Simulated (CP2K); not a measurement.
# H2S (SMILES S) at GFN1-xTB

What is the energy change on altering one bond length of H2S at GFN1-xTB? 

The results are computed with CP2K 2026.2.

5 further runs of the same task are left out: 4 that didn't finish, 1 set aside as unsound or not needed.

**Experimental background.**

For the gas, Raman spectroscopy puts the symmetric stretch ν₁ at 2602 cm⁻¹ at room temperature, in a natural fluid inclusion that also holds CH₄, CO₂ and N₂ [3]. Infrared absorption of H₂S diluted in SF₆ has its characteristic peak at 2625 cm⁻¹ [2]. The first is assigned to ν₁ but lies roughly 10 cm⁻¹ below the value of the isolated molecule, as expected for a dense gas mixture. The second is a maximum within the rotational structure, not a band origin, and does not separate the symmetric from the antisymmetric stretch.

In ice at 10 K, H₂S formed from SO₂ and H atoms absorbs at 2559 cm⁻¹ [1]. A small band at 1860 cm⁻¹ in the deuterium experiment is assigned to the D–S stretch of solid D₂S [1]. Both belong to molecules with neighbours, which lower the stretching frequency, so the gas values suit a free-molecule calculation better. Harmonic S–H frequencies should be expected roughly 4% above the measured fundamentals.

Photofragment excitation of jet-cooled H₂S in argon gives a single rovibronic line, 0₀₀–1₁₀ (upper–lower), at 71877.7 cm⁻¹, and a feature dominated by 1₁₀–0₀₀ at 71916.5 cm⁻¹ [4]. The rotationless band origin lies between them. These lines test energy differences between specific levels, not a vertical excitation energy.

Sources

[1] "Chemical pathways of SO2 with hydrogen atoms on interstellar ice analogues" (2024, arXiv:2411.09129)
[2] "Electrochemical and Infrared Absorption Spectroscopy Detection of SF6 Decomposition Products" (2017, doi:10.3390/s17112627)
[3] "Phase transitions in natural C-O-H-N-S fluid inclusions - implications for gas mixtures and the behavior of solid H2S at low temperatures" (2021, doi:10.1038/s41467-021-27269-6)
[4] "Rotational and nuclear-spin level dependent photodissociation dynamics of H2S" (2021, doi:10.1038/s41467-021-24782-6)

The runs below aren't set against these values.

### 1 Starting point

H2S has 3 atoms, charge 0, and is taken as a singlet. As SMILES, `S`. Geometry: relaxed at PBE0-D4/def2-TZVP.

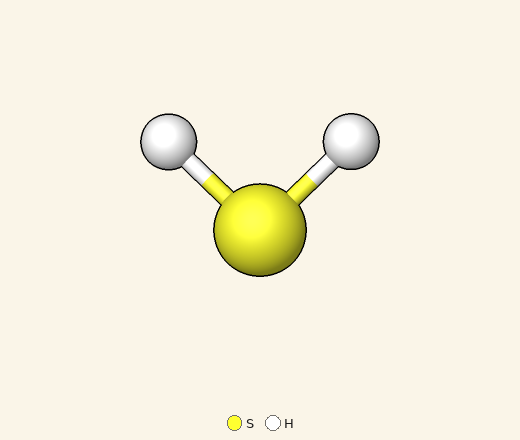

Viewed from a chosen angle; sulfur yellow, hydrogen white.

### 2 The energy at GFN1-xTB

Contents of job.inp:

```
&GLOBAL
    PROJECT_NAME job
    RUN_TYPE ENERGY
    PRINT_LEVEL MEDIUM
&END GLOBAL

&FORCE_EVAL
    METHOD QUICKSTEP
    &DFT
        ! Quickstep
        &QS
            METHOD XTB
            EPS_DEFAULT 1.0E-10
            &XTB
                GFN_TYPE 1
                CHECK_ATOMIC_CHARGES F
            &END XTB
        &END QS
        ! isolated system
        &POISSON
            PERIODIC NONE
            POISSON_SOLVER ANALYTIC
        &END POISSON
        &SCF
            SCF_GUESS ATOMIC
            EPS_SCF 1.0E-06
            MAX_SCF 100
            ADDED_MOS 4
            &DIAGONALIZATION
                ALGORITHM STANDARD
            &END DIAGONALIZATION
            &MIXING
                METHOD BROYDEN_MIXING
                ALPHA 0.4
                NBUFFER 8
            &END MIXING
        &END SCF
        ! extra output
        &PRINT
            &MOMENTS
                PERIODIC F
                REFERENCE COM
                MAX_MOMENT 1
            &END MOMENTS
            &MO ON
                ENERGIES T
                OCCUPATION_NUMBERS T
                NDIGITS 6
                &EACH
                    QS_SCF 0
                &END EACH
                ADD_LAST NUMERIC
            &END MO
            &HIRSHFELD OFF
            &END HIRSHFELD
        &END PRINT
    &END DFT
    ! structure
    &SUBSYS
        &CELL
            ABC 17.1 17.7 16.7
            PERIODIC NONE
        &END CELL
        &COORD
            UNIT bohr
            S      0.9363593    -0.5302572     0.4609042
            H      0.1850042     1.8853798     0.3068915
            H     -1.1213635    -1.3551226    -0.7677957
        &END COORD
        &TOPOLOGY
            &CENTER_COORDINATES
            &END CENTER_COORDINATES
        &END TOPOLOGY
    &END SUBSYS
&END FORCE_EVAL
```

Launch:

```
OMP_NUM_THREADS=1 cp2k.psmp -i job.inp > job.out 2>&1
```

The program printed:

```text
CP2K| version string:                                       CP2K version 2026.2
[...]
 GLOBAL| Method name                                                        CP2K
[...]
 GLOBAL| Run type                                                         ENERGY
[...]
                             - Atoms:                                          3
[...]
                             - Spherical basis functions:                     13
[...]
 Number of electrons:                                                          8
[...]
     1 NoMix/Diag. 0.40E+00    0.0     0.22145903        -4.7576131405 -4.76E+00
[...]
    12 Broy./Diag. 0.40E+00    0.0     0.00000058        -4.7698727864  4.97E-07
  *** SCF run converged in    12 steps ***
[...]
 TB_DIPOLE| Moment [Debye]         -0.87366601       0.49485328      -0.43003393
 TB_DIPOLE| Derivative [a.u.]       0.00000000       0.00000000       0.00000000
[...]
 ENERGY| Total FORCE_EVAL ( QS ) energy [hartree]             -4.769872786420692
[...]
```

It took 0.34 s on 1 thread of Arm Neoverse V1, shared host.

### 3 The distorted shape, same level

Contents of qs.inp:

```
&GLOBAL
 PROJECT_NAME qs
 RUN_TYPE ENERGY
 PRINT_LEVEL MEDIUM
&END
&FORCE_EVAL
 METHOD Quickstep
 &DFT
  CHARGE 0
  MULTIPLICITY 1
  &QS
   METHOD XTB
   EPS_DEFAULT 1.0E-10
   &XTB
    GFN_TYPE 1
    CHECK_ATOMIC_CHARGES F
   &END
  &END
  &POISSON
   PERIODIC NONE
   POISSON_SOLVER ANALYTIC
  &END
  &SCF
   SCF_GUESS ATOMIC
   EPS_SCF 1.0E-06
   MAX_SCF 100
   ADDED_MOS 4
   &DIAGONALIZATION
    ALGORITHM STANDARD
   &END
   &MIXING
    METHOD BROYDEN_MIXING
    ALPHA 0.4
    NBUFFER 8
   &END
  &END
  &PRINT
   &MOMENTS
    PERIODIC F
    REFERENCE COM
    MAX_MOMENT 1
   &END
   &MO ON
    ENERGIES T
    OCCUPATION_NUMBERS T
    NDIGITS 6
    &EACH
     QS_SCF 0
    &END
    ADD_LAST NUMERIC
   &END
   &HIRSHFELD OFF
   &END
  &END
 &END
 &SUBSYS
  &CELL
   ABC [angstrom] 17.4 17.8 16.8
   PERIODIC NONE
  &END
  &COORD
   UNIT bohr
   S      1.5536043    -0.2828259     0.8294726
   H      0.8022492     2.1328110     0.6754599
   H     -1.1213635    -1.3551226    -0.7677957
  &END
  &TOPOLOGY
   &CENTER_COORDINATES
   &END
  &END
 &END
&END
```

Launch:

```
OMP_NUM_THREADS=1 cp2k.psmp -i qs.inp -o qs.out
```

The program printed:

```text
CP2K| version string:                                       CP2K version 2026.2
[...]
 GLOBAL| Method name                                                        CP2K
[...]
 GLOBAL| Run type                                                         ENERGY
[...]
                             - Atoms:                                          3
[...]
                             - Spherical basis functions:                     13
[...]
 Number of electrons:                                                          8
[...]
     1 NoMix/Diag. 0.40E+00    0.0     0.50833375        -4.7068160562 -4.71E+00
[...]
    12 Broy./Diag. 0.40E+00    0.0     0.00000003        -4.7245850658  2.45E-07
  *** SCF run converged in    12 steps ***
[...]
 TB_DIPOLE| Moment [Debye]         -0.64822158       0.60952406      -0.29278246
 TB_DIPOLE| Derivative [a.u.]       0.00000000       0.00000000       0.00000000
[...]
 ENERGY| Total FORCE_EVAL ( QS ) energy [hartree]             -4.724585065810875
[...]
```

It took 0.34 s on 1 thread of Arm Neoverse V1, shared host.

### 4 Outcome

Level: GFN1-xTB.

```
                                                         quantity         value
                                        first shape: total energy   -4.76987 Eh
           first shape: dipole moment (from atomic charges alone)        1.09 D
                                         first shape: HOMO energy     -10.92 eV
                                         first shape: LUMO energy      -3.88 eV
                                       first shape: HOMO–LUMO gap       7.04 eV
                                   first shape: dispersion energy  -0.78 kJ/mol
                                    distorted shape: total energy   -4.72459 Eh
       distorted shape: dipole moment (from atomic charges alone)        0.94 D
                                     distorted shape: HOMO energy     -11.06 eV
                                     distorted shape: LUMO energy      -6.63 eV
                                   distorted shape: HOMO–LUMO gap       4.43 eV
                               distorted shape: dispersion energy  -0.84 kJ/mol
energy change with the S1–H3 bond stretched from 1.341 to 1.744 Å      1.232 eV
```

In words: With the S1–H3 bond stretched from 1.341 to 1.744 Å the energy rises by 1.23 eV (28 kcal/mol). The first shape isn't relaxed at this level, so the change isn't measured from a minimum. The dipole (first shape) comes from point charges on the atoms alone, without atomic dipoles, so it is partial. The dipole (distorted shape) comes from point charges on the atoms alone, without atomic dipoles, so it is partial.
